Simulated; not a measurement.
**Charge state 0 of Ir_W in Na2WO4 (Fd-3m)**

Wanted: the geometry of Ir_W at charge 0 in Na2WO4 (Fd-3m), and the states that it brings. We take a cell of 56 host atoms with 1 W taken out and 1 Ir put in.

Calculated with an electronic-structure code; plane-wave PAW DFT, PBEsol; relaxation and single points of a defect supercell.

## 1. Starting point

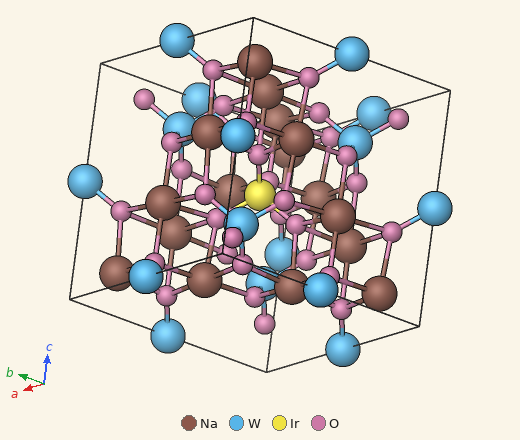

Start, viewed from a free direction; sodium brown, tungsten blue, iridium yellow, oxygen pink. Some periodic images of atoms are drawn too.

The cell holds 56 atoms: 16 Na, 7 W, 1 Ir and 32 O. Its edges and angles: a = 9.109 Å, b = 9.109 Å, c = 9.109 Å, α = 90.0°, β = 90.0°, γ = 90.0°. It derives from Na2WO4 (space group Fd-3m). Nearest the centre at fractional (0.500, 0.500, 0.500): Ir24 at 0.00 Å, O53 at 1.79 Å, O42 at 1.79 Å, O47 at 1.79 Å, O52 at 1.79 Å, O32 at 3.75 Å, O25 at 3.75 Å, O26 at 3.75 Å.

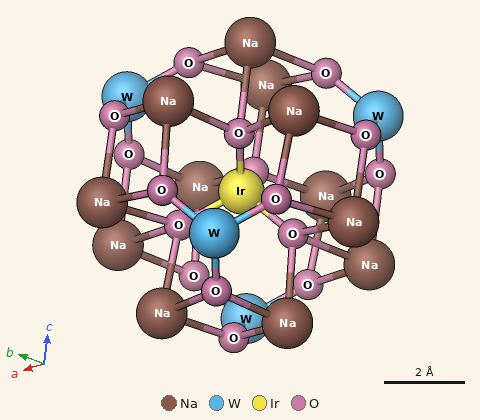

The atoms within 5 Å of the centre.

Screening for the image-charge correction: ε∞ = 2.87, ε0 = 6.09, from a response run on this crystal (DFPT, PBEsol) at that run's own cell.

The cell's shortest repeat is 9.1 Å.

The run is spin-polarised, with the moment locked to 1 μB.

## 2. Relaxation, PBEsol

Random displacements of about 0.05 Å break the site symmetry at the start, so that the relaxation can reach a distorted minimum if there is one. Forces are taken at one point at (¼, ¼, ¼). The electron count is odd, so at least one spin is unpaired; this run locks the moment at 1 μB.

A first try with fixed occupations did not converge (60 cycles in all, 88 s). This run has a Fermi–Dirac width of 0.01 eV.

q0_M1.relax_smeared/input.yaml

```yaml
crystal:
  lattice:
    - [9.1091061, 0.0, 0.0]
    - [0.0, 9.1091061, 0.0]
    - [0.0, 0.0, 9.1091061]
  atoms:
    - { symbol: Na, position: [0.125, 0.375, 0.375] }
    - { symbol: Na, position: [0.125, 0.875, 0.875] }
    - { symbol: Na, position: [0.625, 0.375, 0.875] }
    - { symbol: Na, position: [0.625, 0.875, 0.375] }
    - { symbol: Na, position: [0.375, 0.125, 0.375] }
    - { symbol: Na, position: [0.375, 0.625, 0.875] }
    - { symbol: Na, position: [0.875, 0.125, 0.875] }
    - { symbol: Na, position: [0.875, 0.625, 0.375] }
    - { symbol: Na, position: [0.375, 0.375, 0.125] }
    - { symbol: Na, position: [0.375, 0.875, 0.625] }
    - { symbol: Na, position: [0.875, 0.375, 0.625] }
    - { symbol: Na, position: [0.875, 0.875, 0.125] }
    - { symbol: Na, position: [0.125, 0.125, 0.125] }
    - { symbol: Na, position: [0.125, 0.625, 0.625] }
    - { symbol: Na, position: [0.625, 0.125, 0.625] }
    - { symbol: Na, position: [0.625, 0.625, 0.125] }
    - { symbol: W, position: [0.25, 0.25, 0.75] }
    - { symbol: W, position: [0.25, 0.75, 0.25] }
    - { symbol: W, position: [0.75, 0.25, 0.25] }
    - { symbol: W, position: [0.75, 0.75, 0.75] }
    - { symbol: W, position: [0.0, 0.0, 0.5] }
    - { symbol: W, position: [0.0, 0.5, 0.0] }
    - { symbol: W, position: [0.5, 0.0, 0.0] }
    - { symbol: Ir, position: [0.5, 0.5, 0.5] }
    - { symbol: O, position: [0.36328797, 0.13671203, 0.63671203] }
    - { symbol: O, position: [0.36328797, 0.63671203, 0.13671203] }
    - { symbol: O, position: [0.86328797, 0.13671203, 0.13671203] }
    - { symbol: O, position: [0.86328797, 0.63671203, 0.63671203] }
    - { symbol: O, position: [0.13671203, 0.36328797, 0.63671203] }
    - { symbol: O, position: [0.13671203, 0.86328797, 0.13671203] }
    - { symbol: O, position: [0.63671203, 0.36328797, 0.13671203] }
    - { symbol: O, position: [0.63671203, 0.86328797, 0.63671203] }
    - { symbol: O, position: [0.13671203, 0.13671203, 0.86328797] }
    - { symbol: O, position: [0.13671203, 0.63671203, 0.36328797] }
    - { symbol: O, position: [0.63671203, 0.13671203, 0.36328797] }
    - { symbol: O, position: [0.63671203, 0.63671203, 0.86328797] }
    - { symbol: O, position: [0.36328797, 0.36328797, 0.86328797] }
    - { symbol: O, position: [0.36328797, 0.86328797, 0.36328797] }
    - { symbol: O, position: [0.86328797, 0.36328797, 0.36328797] }
    - { symbol: O, position: [0.86328797, 0.86328797, 0.86328797] }
    - { symbol: O, position: [0.38671203, 0.11328797, 0.11328797] }
    - { symbol: O, position: [0.38671203, 0.61328797, 0.61328797] }
    - { symbol: O, position: [0.88671203, 0.11328797, 0.61328797] }
    - { symbol: O, position: [0.88671203, 0.61328797, 0.11328797] }
    - { symbol: O, position: [0.11328797, 0.38671203, 0.11328797] }
    - { symbol: O, position: [0.11328797, 0.88671203, 0.61328797] }
    - { symbol: O, position: [0.61328797, 0.38671203, 0.61328797] }
    - { symbol: O, position: [0.61328797, 0.88671203, 0.11328797] }
    - { symbol: O, position: [0.11328797, 0.11328797, 0.38671203] }
    - { symbol: O, position: [0.11328797, 0.61328797, 0.88671203] }
    - { symbol: O, position: [0.61328797, 0.11328797, 0.88671203] }
    - { symbol: O, position: [0.61328797, 0.61328797, 0.38671203] }
    - { symbol: O, position: [0.38671203, 0.38671203, 0.38671203] }
    - { symbol: O, position: [0.38671203, 0.88671203, 0.88671203] }
    - { symbol: O, position: [0.88671203, 0.38671203, 0.88671203] }
    - { symbol: O, position: [0.88671203, 0.88671203, 0.38671203] }
  host:
    repeats: [1, 1, 1]
    atoms:
      - { symbol: Na, position: [0.125, 0.375, 0.375] }
      - { symbol: Na, position: [0.125, 0.875, 0.875] }
      # ... 54 more atoms of the perfect host
basis:
  ecutwfc: 420
  xc_grid: 2
hamiltonian:
  xc: pbesol
kpoints:
  mp_grid: { grid: [1, 1, 1], shift: [0.25, 0.25, 0.25] }
magnetization:
  spin_polarized: true
  initial_magnetization: 1
  spin_locking: { lock_magnetization: hard }
scf:
  occupations: { method: fermi_dirac, width: 0.01 }
  max_iter: 60
output:
  forces: true
  charged_corrections:
    epsilon: 2.87
    static_epsilon: 6.09
    defect_position: [0.5, 0.5, 0.5]
relax:
  f_tol: 0.02
  max_steps: 80
  random_displacement: { amplitude: 0.05, seed: 9296 }
checkpoint:
  write: "../q0_M1.relax_smeared.run"
  compress: false
  write_wavefunctions: true
  write_every: 100000
```

On the command line:

```bash
$ dft run input.yaml --threads 4 --pin off --max-ram 7536MiB --backend cpu --events-out ev --progress --plain --runs-dir out
```

Numbers of over 12 decimals in the logs are rounded to 6 here.

The log of the run:

```text
[... repeated set-up lines and file paths are left out, and long positions are rounded to six places ...]
Engine: dft, aarch64-unknown-linux-gnu
Pseudopotentials: kind: paw
Pseudopotential: Na, paw, valence charge 9, recommended cutoff 420 eV (normal), Na.paw
Pseudopotential: W, paw, valence charge 14, recommended cutoff 420 eV (normal), W.paw
Pseudopotential: Ir, paw, valence charge 17, recommended cutoff 420 eV (normal), Ir.paw
Pseudopotential: O, paw, valence charge 6, recommended cutoff 420 eV (normal), O.paw
Functional definition: PBEsol
  exchange = pbesol_x
  correlation = pbesol_c
Crystal: 56 atoms, lattice volume = 755.835 Å³
Basis set: ecut = 420 eV, 14771 PW (Γ), exchange–correlation on 128×128×128 points (8 copies of the dense FFT grid, shifted against one another)
Bands: 282, of which v1, the nominal top of the filled ones, is band 226 counted from 1 (225 counted from 0)
Symmetry: 1 space group operations
k-points: 1
Non-local potential: Na, projectors of the file, l = 0: 3, l = 1: 2, l = 2: 1
Non-local potential: W, projectors of the file, l = 0: 3, l = 1: 2, l = 2: 2, l = 3: 1
Non-local potential: Ir, projectors of the file, l = 0: 3, l = 1: 2, l = 2: 2, l = 3: 1
Non-local potential: O, projectors of the file, l = 0: 2, l = 1: 2, l = 2: 1
PAW form: soft (Blöchl's): semilocal exchange-correlation on the pseudo side does not see the compensation charge
PAW frozen core: Na, regenerated for the run's functional, and the local potential with it (the file was generated under x = pbe(κ = 0.804, μ = 0.219515), c = pbe(β = 0.066725))
PAW frozen core: W, regenerated for the run's functional, and the local potential with it (the file was generated under x = pbe(κ = 0.804, μ = 0.219515), c = pbe(β = 0.066725))
PAW frozen core: Ir, regenerated for the run's functional, and the local potential with it (the file was generated under x = pbe(κ = 0.804, μ = 0.219515), c = pbe(β = 0.066725))
PAW frozen core: O, regenerated for the run's functional, and the local potential with it (the file was generated under x = pbe(κ = 0.804, μ = 0.219515), c = pbe(β = 0.066725))
PAW one-centre angular grid: Na, 110 points (default); XC on 64 Gauss nodes
PAW one-centre angular grid: W, 590 points (default); XC on 64 Gauss nodes
PAW one-centre angular grid: Ir, 590 points (default); XC on 64 Gauss nodes
PAW one-centre angular grid: O, 110 points (default); XC on 64 Gauss nodes
Initial density: superposition of atomic densities (chi_scale 0.1, normalization cell, long waves kept (reshape's long-wave potential 0.19 eV rms))
Starting moments: Σ|m| = 1 μB on 56 of 56 sites
Initial wavefunctions: pseudopotential atomic-orbital guess
Functional: x = pbesol(κ = 0.804, μ = 0.123457), c = pbesol(β = 0.046)
SCF iter   1: F=—  HF=-125153.072494 eV  |F-HF|=—  |Δ(HF+E_count)|=         —  Δρ=4.59e-2 (↑4.54e-2 ↓4.59e-2)  dr2=1.03e2  dr2_m=1.74e-1  M=1.000 μB ∫|m|=1.237 μB  β_m=0.30  ethr=3.10e-3  ⟨swp⟩=6.0  Hψ=1936  notcnv=0  defer=2
preconditioner: auto → Resta (q_TF=auto, 2.503 Å⁻¹)  ε∞=4.4  [insulator: Δε(μ)=0.025 eV  Ē_g=11.851 eV  σ=0.010 eV  W_gap=0.56  n_scr=202 (ndim 8)  ℏωp=21.7 eV  f_vac=0.000  D(μ)=49.97/eV (n_scr^D=514)  ε∞_Penn≈4.4]
spin=Collinear: Resta preconditioning applied to the charge; magnetization (m = ρ↑ − ρ↓) channel mixes plain (no charge-response kernel on spin).
SCF iter   2: F=—  HF=-125163.209779 eV  |F-HF|=—  |Δ(HF+E_count)|=    1.01e1  Δρ=3.07e-2 (↑3.07e-2 ↓3.03e-2)  dr2=4.74e1  dr2_m=1.25e-1  M=1.000 μB ∫|m|=1.029 μB  β_m=0.58  ethr=3.10e-3  ⟨swp⟩=3.0  Hψ=1032  notcnv=0  defer=98
SCF iter   3: F=—  HF=-125186.997896 eV  |F-HF|=—  |Δ(HF+E_count)|=    2.38e1  Δρ=9.39e-3 (↑9.39e-3 ↓9.22e-3)  dr2=5.38e0  dr2_m=9.91e-3  M=1.000 μB ∫|m|=1.059 μB  β_m=0.69  ethr=3.10e-3  ⟨swp⟩=3.0  Hψ=1453  notcnv=0  defer=104
SCF iter   4: F=—  HF=-125185.405791 eV  |F-HF|=—  |Δ(HF+E_count)|=    1.59e0  Δρ=4.10e-3 (↑4.10e-3 ↓4.05e-3)  dr2=7.19e-1  dr2_m=3.94e-3  M=1.000 μB ∫|m|=1.057 μB  β_m=0.81  ethr=1.19e-3  ⟨swp⟩=3.0  Hψ=770  notcnv=0  defer=104
SCF iter   5: F=—  HF=-125185.967273 eV  |F-HF|=—  |Δ(HF+E_count)|=   5.61e-1  Δρ=2.10e-3 (↑2.03e-3 ↓2.10e-3)  dr2=1.67e-1  dr2_m=8.70e-4  M=1.000 μB ∫|m|=1.045 μB  β_m=0.91  ethr=1.59e-4  ⟨swp⟩=3.0  Hψ=811  notcnv=0  defer=104
SCF iter   6: F=—  HF=-125185.949142 eV  |F-HF|=—  |Δ(HF+E_count)|=         —  Δρ=8.65e-4 (↑7.67e-4 ↓8.65e-4)  dr2=2.91e-2  dr2_m=4.29e-4  M=1.000 μB ∫|m|=1.042 μB  β_m=0.91  ethr=3.69e-5  ⟨swp⟩=3.0  Hψ=845  notcnv=0  defer=104
SCF iter   7: F=—  HF=-125185.963354 eV  |F-HF|=—  |Δ(HF+E_count)|=   1.42e-2  Δρ=3.97e-4 (↑3.04e-4 ↓3.97e-4)  dr2=1.10e-2  dr2_m=1.13e-4  M=1.000 μB ∫|m|=1.042 μB  β_m=0.95  ethr=6.45e-6  ⟨swp⟩=2.0  Hψ=920  notcnv=0  defer=104
SCF iter   8: F=—  HF=-125185.963890 eV  |F-HF|=—  |Δ(HF+E_count)|=   5.37e-4  Δρ=2.28e-4 (↑1.53e-4 ↓2.28e-4)  dr2=5.16e-3  dr2_m=5.60e-5  M=1.000 μB ∫|m|=1.042 μB  β_m=0.98  ethr=2.44e-6  ⟨swp⟩=2.0  Hψ=883  notcnv=0  defer=104
SCF iter   9: F=—  HF=-125185.963032 eV  |F-HF|=—  |Δ(HF+E_count)|=   8.58e-4  Δρ=1.08e-4 (↑1.08e-4 ↓1.05e-4)  dr2=1.99e-3  dr2_m=1.67e-6  M=1.000 μB ∫|m|=1.042 μB  β_m=0.99  ethr=1.14e-6  ⟨swp⟩=2.0  Hψ=937  notcnv=0  defer=104
SCF iter  10: F=—  HF=-125185.962711 eV  |F-HF|=—  |Δ(HF+E_count)|=   3.21e-4  Δρ=9.74e-5 (↑7.79e-5 ↓9.74e-5)  dr2=6.79e-4  dr2_m=1.86e-5  M=1.000 μB ∫|m|=1.042 μB  β_m=0.99  ethr=4.41e-7  ⟨swp⟩=2.0  Hψ=910  notcnv=0  defer=104
SCF iter  11: F=—  HF=-125185.962593 eV  |F-HF|=—  |Δ(HF+E_count)|=   1.18e-4  Δρ=7.86e-5 (↑3.73e-5 ↓7.86e-5)  dr2=2.15e-4  dr2_m=9.72e-6  M=1.000 μB ∫|m|=1.042 μB  β_m=1.00  ethr=1.50e-7  ⟨swp⟩=2.0  Hψ=786  notcnv=0  defer=104
SCF iter  12: F=—  HF=-125185.962548 eV  |F-HF|=—  |Δ(HF+E_count)|=   4.47e-5  Δρ=4.26e-5 (↑2.59e-5 ↓4.26e-5)  dr2=4.09e-5  dr2_m=2.07e-6  M=1.000 μB ∫|m|=1.042 μB  β_m=1.00  ethr=4.77e-8  ⟨swp⟩=2.0  Hψ=892  notcnv=0  defer=104
SCF iter  13: F=—  HF=-125185.962547 eV  |F-HF|=—  |Δ(HF+E_count)|=   1.09e-6  Δρ=1.72e-5 (↑1.51e-5 ↓1.72e-5)  dr2=8.45e-6  dr2_m=1.11e-7  M=1.000 μB ∫|m|=1.042 μB  β_m=1.00  ethr=9.07e-9  ⟨swp⟩=2.0  Hψ=1016  notcnv=0  defer=104
SCF iter  14: F=—  HF=-125185.962553 eV  |F-HF|=—  |Δ(HF+E_count)|=   5.66e-6  Δρ=9.19e-6 (↑4.41e-6 ↓9.19e-6)  dr2=1.36e-6  dr2_m=1.21e-7  M=1.000 μB ∫|m|=1.042 μB  β_m=1.00  ethr=1.87e-9  ⟨swp⟩=2.0  Hψ=1016  notcnv=0  defer=104
SCF iter  15: F=—  HF=-125185.962554 eV  |F-HF|=—  |Δ(HF+E_count)|=   5.51e-7  Δρ=2.25e-5 (↑3.02e-6 ↓2.25e-5)  dr2=1.88e-6  dr2_m=8.56e-7  M=1.000 μB ∫|m|=1.042 μB  β_m=1.00  ethr=3.01e-10  ⟨swp⟩=1.0  Hψ=1588  notcnv=0
[...]
relax step   1: F+E_penalty+E_count = -125185.96255340 eV  Δ(F+E_penalty+E_count) = +0.000e0 eV  max|allowed force component| = 3.805e0 eV/Å  Δτ_max = 0.0000 Å  (17 SCF iters, dr2 threshold 1.00e-5 eV, accepted)
[... the SCF cycles and remarks between the steps are left out from here to the last step ...]
relax step   2: F+E_penalty+E_count = -125187.00873113 eV  Δ(F+E_penalty+E_count) = -1.046e0 eV  max|allowed force component| = 4.146e-1 eV/Å  Δτ_max = 0.0883 Å  (11 SCF iters, dr2 threshold 1.00e-4 eV, accepted)
relax step   3: F+E_penalty+E_count = -125187.04597916 eV  Δ(F+E_penalty+E_count) = -3.725e-2 eV  max|allowed force component| = 5.712e-1 eV/Å  Δτ_max = 0.2000 Å  (8 SCF iters, dr2 threshold 1.07e-5 eV, accepted)
relax step   4: F+E_penalty+E_count = -125187.11934139 eV  Δ(F+E_penalty+E_count) = -7.336e-2 eV  max|allowed force component| = 1.997e-1 eV/Å  Δτ_max = 0.1827 Å  (9 SCF iters, dr2 threshold 2.04e-5 eV, accepted)
relax step   5: F+E_penalty+E_count = -125187.12846957 eV  Δ(F+E_penalty+E_count) = -9.128e-3 eV  max|allowed force component| = 8.906e-1 eV/Å  Δτ_max = 0.0935 Å  (8 SCF iters, dr2 threshold 4.88e-6 eV, accepted)
relax step   6: F+E_penalty+E_count = -125187.11742279 eV  Δ(F+E_penalty+E_count) = +1.105e-2 eV  max|allowed force component| = 1.786e-1 eV/Å  Δτ_max = 0.1773 Å  (6 SCF iters, dr2 threshold 9.70e-5 eV, rejected (line search))
relax step   7: F+E_penalty+E_count = -125187.15826464 eV  Δ(F+E_penalty+E_count) = -2.980e-2 eV  max|allowed force component| = 3.600e-2 eV/Å  Δτ_max = 0.0740 Å  (9 SCF iters, accepted)
relax step   8: F+E_penalty+E_count = -125187.15841796 eV  Δ(F+E_penalty+E_count) = -1.533e-4 eV  max|allowed force component| = 3.205e-2 eV/Å  Δτ_max = 0.0429 Å  (7 SCF iters, accepted)
SCF iter   1: F=—  HF=-125187.157166 eV  |F-HF|=—  |Δ(HF+E_count)|=         —  Δρ=7.59e-4 (↑5.91e-4 ↓7.59e-4)  dr2=2.80e-3  dr2_m=5.41e-4  M=1.000 μB ∫|m|=1.083 μB  β_m=0.65  ethr=5.83e-6  ⟨swp⟩=5.5  Hψ=1371  notcnv=0  defer=100
SCF iter   2: F=—  HF=-125187.159467 eV  |F-HF|=—  |Δ(HF+E_count)|=   2.30e-3  Δρ=2.70e-4 (↑2.25e-4 ↓2.70e-4)  dr2=4.37e-4  dr2_m=9.46e-5  M=1.000 μB ∫|m|=1.083 μB  β_m=0.65  ethr=6.20e-7  ⟨swp⟩=2.0  Hψ=916  notcnv=0  defer=100
SCF iter   3: F=—  HF=-125187.159612 eV  |F-HF|=—  |Δ(HF+E_count)|=   1.45e-4  Δρ=3.57e-5 (↑3.57e-5 ↓2.70e-5)  dr2=2.00e-5  dr2_m=1.43e-6  M=1.000 μB ∫|m|=1.083 μB  β_m=0.73  ethr=9.69e-8  ⟨swp⟩=2.0  Hψ=995  notcnv=0  defer=100
SCF iter   4: F=—  HF=-125187.159622 eV  |F-HF|=—  |Δ(HF+E_count)|=   1.01e-5  Δρ=1.24e-5 (↑1.01e-5 ↓1.24e-5)  dr2=3.62e-6  dr2_m=6.35e-8  M=1.000 μB ∫|m|=1.083 μB  β_m=0.80  ethr=4.44e-9  ⟨swp⟩=2.0  Hψ=999  notcnv=0  defer=100
SCF iter   5: F=—  HF=-125187.159626 eV  |F-HF|=—  |Δ(HF+E_count)|=   3.64e-6  Δρ=4.53e-6 (↑4.53e-6 ↓4.48e-6)  dr2=5.66e-7  dr2_m=1.38e-8  M=1.000 μB ∫|m|=1.083 μB  β_m=0.90  ethr=8.03e-10  ⟨swp⟩=2.0  Hψ=999  notcnv=0  defer=100
SCF iter   6: F=—  HF=-125187.159626 eV  |F-HF|=—  |Δ(HF+E_count)|=   4.14e-7  Δρ=1.06e-6 (↑1.06e-6 ↓9.11e-7)  dr2=2.70e-8  dr2_m=5.76e-10  M=1.000 μB ∫|m|=1.083 μB  β_m=0.95  ethr=1.25e-10  ⟨swp⟩=2.0  Hψ=999  notcnv=0  defer=100
SCF iter   7: F=-125187.159626 eV  HF=-125187.159626 eV  |F-HF|=1.66e-8  |Δ(HF+E_count)|=   8.44e-9  Δρ=7.76e-7 (↑6.65e-7 ↓7.76e-7)  dr2=1.99e-8  dr2_m=2.27e-10  M=1.000 μB ∫|m|=1.083 μB  ethr=5.99e-12  ⟨swp⟩=1.5  Hψ=1492  notcnv=0
SCF 9 converged in 7 iterations: F = -125187.159626 eV  dr2 = 1.99e-8
relax step   9: F+E_penalty+E_count = -125187.15962597 eV  Δ(F+E_penalty+E_count) = -1.208e-3 eV  max|allowed force component| = 9.246e-3 eV/Å  Δτ_max = 0.0235 Å  (7 SCF iters, accepted)
NSCF: frozen V_eff on 1 k-points
the band table was solved once a step of the walk had ended and its energy, with any forces and stress, was formed, with the checks that follow a solve (2133 applications of the Hamiltonian). They found nothing against the state; [...]
SCF converged after 7 iterations
Stability checked in part: among states of this total moment the steps that led to this state did not find it unstable. No probe was made; neither looks for a lower state of another moment (fixed_total_moment; see scf.lower_state_search)
Magnetization: 1.0000 μB (226.0000 up, 225.0000 down)
Absolute magnetization: 1.0844 μB (∫|ρ↑−ρ↓|, with the PAW one-centre terms)
Spin contamination: 0.0022 ħ² per cell (⟨S²⟩ above its minimum at these occupations)
Per-site moments (μB) at R_I (Å): [(0.000929217, 0.967722), (4.509780239601359e-6, 0.982470), (0.000945491, 0.967479), [... 53 left out ...]
Free energy (F): -125187.159626 eV
Harris-Foulkes:  -125187.159626 eV  (|F-HF|=1.66e-8)
Internal energy: -125187.159626 eV  (E = F + TS)
E sigma→0 (E₀):  -125187.159626 eV
Entropy (-TS):   -0.000000 eV (-0.000 meV/atom)
Fermi energy:    7.006331 (↑ 7.268292, ↓ 7.006331) eV
--- Per-component energies (eV) ---
  E_band       = -5915.485579
  E_kinetic    = 11259.453485
  E_local      = -41150.157909  (includes V_loc(G=0)·N_el)
  E_nonlocal   = 3496.743762
  E_hartree    = 14540.615476
  E_xc         = -5048.329699
  E_vxc        = -5726.560524  (∫ρ·V_xc dr)
  E_paw        = -77062.882089  (= ΣΔE_a)
  E_vpaw       = -2876.267786  (= ΣTr[D̂ρ^β])
  E_aug_tail   = 0.079172  (compensation charges beyond the density's cutoff)
  E_ewald      = -31226.503967
  E_core_change = 3.822143  (= ΣΔE_core)
  E_smearing   = -0.000000  (= −TS)
  E_closure    = 0.000000  (closes the sum)
  Σ components = -125187.159626   (vs F -125187.159626, Δ=0.00e0)
--- Forces (eV/Å), atoms counted from 1 ---
  atom   1  Na     0.00025796     0.00092920     0.00035780
  atom   2  Na     0.00012839     0.00017444    -0.00047820
  [... 21 atoms left out ...]
  atom  24  Ir     0.00595179    -0.00073856    -0.00904833
  atom  25  O      0.00222632     0.00075111    -0.00277466
  atom  26  O     -0.00058980    -0.00027458     0.00059728
  [... 5 atoms left out ...]
  atom  32  O      0.00021071    -0.00025508    -0.00046740
  [... 1 atom left out ...]
  atom  34  O      0.00037619    -0.00027946    -0.00108781
  atom  35  O     -0.00077548     0.00086859     0.00061539
  [... 6 atoms left out ...]
  atom  42  O     -0.00114457     0.00251002     0.00214859
  [... 4 atoms left out ...]
  atom  47  O     -0.00223496    -0.00174472     0.00151922
  [... 4 atoms left out ...]
  atom  52  O     -0.00322005    -0.00161687     0.00067370
  atom  53  O      0.00030554    -0.00019790     0.00164719
  [... 3 atoms left out ...]
  max |Σ_I F_I| component: 6.72e-5 eV/Å
--- Band table (eV) ---
  k-point 0 ↑: bands = ["-88.1996", "-68.4811", "-68.4775", "-68.4775", [... 274 left out ...] "14.4808", "14.7053", "14.7826", "14.8356"]
  k-point 0 ↓: bands = ["-87.9293", "-68.4811", "-68.4774", "-68.4774", [... 274 left out ...] "14.4859", "14.7167", "14.7903", "14.8381"]
--- Relaxed structure (9 steps of the walk, 8 accepted, 0 SCFs on fresh bases) ---
  F+E_penalty+E_count = -125187.15962597 eV   max|allowed force component| = 9.246e-3 eV/Å
  atoms:
    - { symbol: Na, position: [0.122314, 0.375399, 0.375206] }
    - { symbol: Na, position: [0.124866, 0.874617, 0.875599] }
    [... 21 atoms left out ...]
    - { symbol: Ir, position: [0.499830, 0.499643, 0.500403] }
    - { symbol: O, position: [0.364803, 0.138355, 0.635561] }
    - { symbol: O, position: [0.363023, 0.637230, 0.135840] }
    [... 5 atoms left out ...]
    - { symbol: O, position: [0.635157, 0.860905, 0.635540] }
    [... 1 atom left out ...]
    - { symbol: O, position: [0.135478, 0.637217, 0.363441] }
    - { symbol: O, position: [0.635162, 0.138386, 0.365171] }
    [... 6 atoms left out ...]
    - { symbol: O, position: [0.378670, 0.599423, 0.621960] }
    [... 4 atoms left out ...]
    - { symbol: O, position: [0.621462, 0.399939, 0.621686] }
    [... 4 atoms left out ...]
    - { symbol: O, position: [0.621516, 0.599376, 0.379212] }
    - { symbol: O, position: [0.378674, 0.399776, 0.378953] }
    [... 3 atoms left out ...]
```

Elapsed: 4.3 min, on 4 threads of Arm Neoverse V1, shared host; peak memory 2.5 GiB; 17 min of CPU time.

[end of part 1 of 2]

[Logs are printed without paths, hosts, clocks, repeated set-up lines and the standing remarks that a program may print on its own settings, such as how far it seeks lower states.]

[Hosts, paths, dates, database ids (printed as entryN), source tags and the programs' standing remarks are cut or masked in the printed files.]

[A defect's name tells the site on which it was built; relaxed atoms can leave that site.]

[For some hosts the program warned that the k-mesh of the response run may be too coarse for force constants and the static dielectric constant; such warnings are not shown here.]
